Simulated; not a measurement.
# ε₂ of CdSe by LDA, PBE and r²SCAN

CdSe, cubic, space group F4̄3m (No. 216), a = 6.141 Å. The same cell was run with LDA, PBE and r²SCAN on 8 × 8 × 8 k-points, for independent particles. The plot shows ε₂.

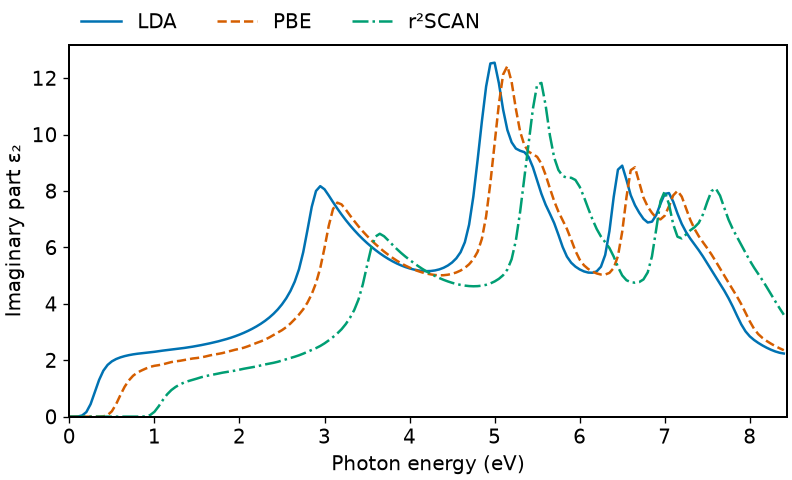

| functional | smallest vertical gap (eV) | ε∞ | one peak of ε₂ (eV) |
| --- | --- | --- | --- |
| LDA | 0.27 | 9.92 | 5.0 |
| PBE | 0.55 | 8.31 | 5.1 |
| r²SCAN | 1.03 | 6.71 | 5.5 |

r²SCAN opens the widest vertical gap, 1.03 eV, 0.76 eV more than LDA, and has the lowest ε∞. Small bumps can be left over from the k-mesh. Excitons are missing, so measured absorption is stronger near its onset. Local fields are left out. All of these functionals as a rule give too small a gap.

Values given without a source come from calculations.

What the underlying runs cost (SCF and optical response, CdSe, 2 atoms, k-mesh 6×6×6, dense mesh 8×8×8), all on 4 threads of Arm Neoverse V1, shared host:

| level | cutoff | wall time |
| --- | --- | --- |
| PBE | 420 eV | 12 s |
| LDA | 420 eV | 23 s |
| r2SCAN | 500 eV | 19 s |
